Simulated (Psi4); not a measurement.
# C4H6 (Bicyclo[1.1.0]butane) at CAM-B3LYP/cc-pVDZ

What is the vertical ionisation energy of C4H6 (Bicyclo[1.1.0]butane) at CAM-B3LYP/cc-pVDZ? 

The results are computed with Psi4 1.11.

1 further run of the same task is left out (set aside as unsound or not needed).

**Measured values to compare with.**

NIST CCCBDB quotes, for the gas: dipole moment 0.68 D.

How close the calculation comes is told below.

**1. The structure to begin with**

C4H6: 10 atoms, total charge 0, spin state singlet. As SMILES, `C1C2CC12`. The shape is that of a PBE0-D4/def2-TZVP optimisation.

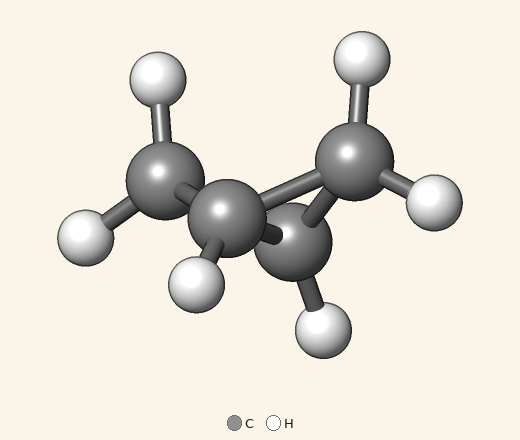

Viewed from a chosen angle; carbon grey, hydrogen white.

**2. Energy and forces at CAM-B3LYP/cc-pVDZ**

The input, calc.inp:

```
memory 2200 mb

molecule geom {
  0 1
  C
  C 1 1.489282
  C 2 1.489277 1 98.33979
  C 2 1.477562 3 60.26038 1 48.61164
  H 1 1.086054 2 116.96331 4 106.90453
  H 1 1.090876 5 114.49055 2 -146.17489
  H 2 1.07762 4 129.71318 3 -119.37528
  H 3 1.090878 2 119.06915 7 -132.74394
  H 3 1.086054 8 114.49021 2 -145.41238
  H 4 1.077629 2 129.72603 7 -0.00017
  symmetry c1
}

set basis cc-pVDZ
set reference rks
set puream true
set e_convergence 1e-09
set d_convergence 1e-08
set scf_type pk
set dft_radial_points 99
set dft_spherical_points 590

e_tot, wfn = gradient("cam-b3lyp", return_wfn=True)
print_variables()
```

Launch:

```sh
psi4 -i calc.inp -o calc.out -n 1
```

calc.out:

```text
[...]
  Running in c1 symmetry.
[...]
  Nuclear repulsion =  116.967319342672866
[...]
  Multiplicity = 1
[...]
  Nalpha       = 15
  Nbeta        = 15
[...]
    Number of basis functions: 86
[...]
   @RKS iter   1:  -155.64158799545032    1.36274e-01   7.14579e-03 ADIIS/DIIS
[...]
   @RKS iter  10:  -155.85532743878596   -5.00222e-12   3.83178e-09 DIIS
[...]
    Orbital Energies [Eh]
    ---------------------
    Doubly Occupied:
       1A    -10.269233     2A    -10.269044     3A    -10.268737
       4A    -10.268667     5A     -1.009818     6A     -0.765266
       7A     -0.649045     8A     -0.647281     9A     -0.587060
      10A     -0.496737    11A     -0.488209    12A     -0.428246
      13A     -0.385619    14A     -0.373627    15A     -0.303487
[...]
  @RKS Final Energy:  -155.85532743878596
   => Energetics <=
    Nuclear Repulsion Energy =            116.9673193426728659
    One-Electron Energy =                -439.5311077775326680
    Two-Electron Energy =                 183.8991051450930740
    DFT Exchange-Correlation Energy =     -17.1906441490192137
    Empirical Dispersion Energy =           0.0000000000000000
    VV10 Nonlocal Energy =                  0.0000000000000000
    Total Energy =                       -155.8553274387859631
[...]
 Multipole Moments:
 ------------------------------------------------------------------------------------
     Multipole            Electronic (a.u.)      Nuclear  (a.u.)        Total (a.u.)
 ------------------------------------------------------------------------------------
 L = 1.  Multiply by 2.5417464519 to convert [e a0] to [Debye]
 Dipole X            :         -0.2770455            0.0590320           -0.2180135
 Dipole Y            :          0.1799409           -0.0382793            0.1416617
 Dipole Z            :          0.1554874           -0.0330786            0.1224088
 Magnitude           :                                                    0.2873705
[...]
  -Total Gradient:
     Atom            X                  Y                   Z
    ------   -----------------  -----------------  -----------------
       1       -0.000894637746    -0.000278149386     0.001487938963
       2       -0.002894450311    -0.001620431700    -0.001395829334
       3       -0.000898102645     0.001436301635    -0.000494097290
       4        0.001675051453     0.002419583183     0.002093483618
       5        0.002140752160    -0.004653658724     0.002591273002
       6       -0.004154413932     0.002232455035     0.002869566048
       7        0.000909701929    -0.004591278031    -0.003967837136
       8       -0.004154009850     0.003161845179     0.001792103696
       9        0.002141574335     0.001889570342    -0.004979899100
      10        0.006128233312     0.000003957256     0.000003465945
[...]
```

It took 40 s on 1 thread of Intel Xeon Platinum 8375C at 2.90GHz (Ice Lake), shared host; peak memory 1.1 GiB.

**3. The doublet cation at the same level**

The input, calc.py:

```python
import psi4

psi4.set_memory('2200 MB')
psi4.set_num_threads(1)
psi4.set_output_file('psi4.out', False)

geom = psi4.geometry("""
1 2
C     -0.500360     0.926240    -0.506260
C     -0.480080    -0.553570    -0.339790
C      0.234320    -0.614330     0.965540
C      0.762290     0.222750    -0.147350
H     -0.581140     1.306650    -1.520300
H     -0.999060     1.537560     0.247130
H     -0.700790    -1.335320    -1.047900
H     -0.206710    -0.123920     1.834450
H      0.771970    -1.530770     1.190450
H      1.699560     0.164700    -0.675970
symmetry c1
no_reorient
no_com
""")

options = {'basis': 'cc-pVDZ', 'reference': 'uks', 'puream': True, 'e_convergence': 1e-09, 'd_convergence': 1e-08, 'scf_type': 'pk', 'dft_radial_points': 99, 'dft_spherical_points': 590, 'maxiter': 100}
psi4.set_options(options)

result, w = psi4.gradient("cam-b3lyp", return_wfn=True)
psi4.oeprop(w, "DIPOLE", "LOWDIN_CHARGES", "MULLIKEN_CHARGES", title="CAM-B3LYP")
print('gradient / Eh bohr^-1')
print(result.np.round(6))
print(f'energy = {w.energy():.10f} Eh')
for k, v in sorted(psi4.core.scalar_variables().items()):
    print(f'{k:45s} {v:18.10f}')
```

Launch:

```sh
python calc.py
```

psi4.out, shortened:

```text
[...]
  Running in c1 symmetry.
[...]
  Nuclear repulsion =  116.967317409874767
[...]
  Multiplicity = 2
[...]
  Nalpha       = 15
  Nbeta        = 14
[...]
    Number of basis functions: 86
[...]
   @UKS iter   1:  -155.42321673201758    3.54645e-01   4.66690e-03 DIIS/ADIIS
[...]
   @UKS iter  12:  -155.51469705860436   -3.97904e-12   5.47788e-09 DIIS
[...]
   @S^2 Observed:                7.593049407E-01
[...]
  @UKS Final Energy:  -155.51469705860436
   => Energetics <=
    Nuclear Repulsion Energy =            116.9673174098747666
    One-Electron Energy =                -431.4870868890973270
    Two-Electron Energy =                 176.0007411145652725
    DFT Exchange-Correlation Energy =     -16.9956686939470885
    Empirical Dispersion Energy =           0.0000000000000000
    VV10 Nonlocal Energy =                  0.0000000000000000
    Total Energy =                       -155.5146970586043551
[...]
  -Total Gradient:
     Atom            X                  Y                   Z
    ------   -----------------  -----------------  -----------------
       1       -0.018412605893     0.021377657410     0.032785191933
       2        0.086348789595     0.019723099715    -0.022453902287
       3       -0.018929265449     0.022468144222     0.031741659128
       4       -0.048279357879    -0.064390194913    -0.043295206395
       5        0.001648041117    -0.003787101041     0.004572085036
       6        0.001393841164     0.000675474075    -0.011755099922
       7        0.000296507244     0.007231835353     0.007421060531
       8        0.006403486249    -0.009829221952    -0.001718191722
       9       -0.002337667724     0.004567999382    -0.003410769353
      10       -0.008131506880     0.001962002403     0.006112723013
[...]
 Multipole Moments:
[...]
  Mulliken Charges: (a.u.)
   Center  Symbol    Alpha    Beta     Spin     Total
       1     C     2.93654  2.97932 -0.04278  0.08414
       2     C     3.21306  2.75298  0.46008  0.03397
       3     C     2.93654  2.97932 -0.04278  0.08414
       4     C     3.21315  2.75289  0.46026  0.03396
       5     H     0.44366  0.43494  0.00872  0.12139
       6     H     0.47216  0.37902  0.09314  0.14883
       7     H     0.43454  0.45379 -0.01925  0.11167
       8     H     0.47216  0.37902  0.09314  0.14883
       9     H     0.44366  0.43494  0.00872  0.12139
      10     H     0.43453  0.45379 -0.01926  0.11167
[...]
```

The script printed:

```text
gradient / Eh bohr^-1
[[-0.018413  0.021378  0.032785]
 [ 0.086349  0.019723 -0.022454]
 [-0.018929  0.022468  0.031742]
 [-0.048279 -0.06439  -0.043295]
 [ 0.001648 -0.003787  0.004572]
 [ 0.001394  0.000675 -0.011755]
 [ 0.000297  0.007232  0.007421]
 [ 0.006403 -0.009829 -0.001718]
 [-0.002338  0.004568 -0.003411]
 [-0.008132  0.001962  0.006113]]
energy = -155.5146970586 Eh
CURRENT ENERGY                                   -155.5146970586
CURRENT REFERENCE ENERGY                         -155.5146970586
DD SOLVATION ENERGY                                 0.0000000000
DFT FUNCTIONAL TOTAL ENERGY                      -155.5146970586
DFT TOTAL ENERGY                                 -155.5146970586
DFT VV10 ENERGY                                     0.0000000000
DFT XC ENERGY                                     -16.9956686939
GRID ELECTRONS ALPHA                               15.0000006432
GRID ELECTRONS BETA                                14.0000004375
GRID ELECTRONS TOTAL                               29.0000010807
NUCLEAR REPULSION ENERGY                          116.9673174099
ONE-ELECTRON ENERGY                              -431.4870868891
PCM POLARIZATION ENERGY                             0.0000000000
PE ENERGY                                           0.0000000000
SCF ITERATION ENERGY                             -155.5146970586
SCF ITERATIONS                                     12.0000000000
SCF TOTAL ENERGY                                 -155.5146970586
TWO-ELECTRON ENERGY                               176.0007411146
XC GRID RADIAL POINTS                              99.0000000000
XC GRID SPHERICAL POINTS                          590.0000000000
XC GRID TOTAL POINTS                           547775.0000000000
```

Wall time 60 s (1 thread of Intel Xeon Platinum 8375C at 2.90GHz (Ice Lake), shared host); peak memory 1.1 GiB.

**4. What came out**

At CAM-B3LYP/cc-pVDZ:

```
                                          quantity          value
                        singlet C4H6: total energy  -155.85533 Eh
                       singlet C4H6: dipole moment         0.73 D
                         singlet C4H6: HOMO energy       -8.26 eV
                         singlet C4H6: LUMO energy        3.16 eV
                       singlet C4H6: HOMO–LUMO gap       11.41 eV
            singlet C4H6: largest force on an atom     0.316 eV/Å
                      doublet cation: total energy  -155.51470 Eh
doublet cation: HOMO energy (highest over α and β)      -16.47 eV
 doublet cation: LUMO energy (lowest over α and β)      -10.28 eV
                              doublet cation: ⟨S²⟩          0.759
          doublet cation: largest force on an atom     4.699 eV/Å
vertical ionisation energy (to the doublet cation)       9.269 eV
```

The vertical ionisation energy comes to 9.27 eV (894 kJ/mol). The largest force (singlet C4H6) is 0.32 eV/Å: the shape isn't a stationary point for this species at this level. −ε(HOMO) before ionisation, 8.26 eV, is 1.01 eV below this ionisation energy. At CAM-B3LYP/cc-pVDZ: The measured dipole moment is 0.68 D (NIST CCCBDB); the computed value is 0.05 D (7 %) too high.
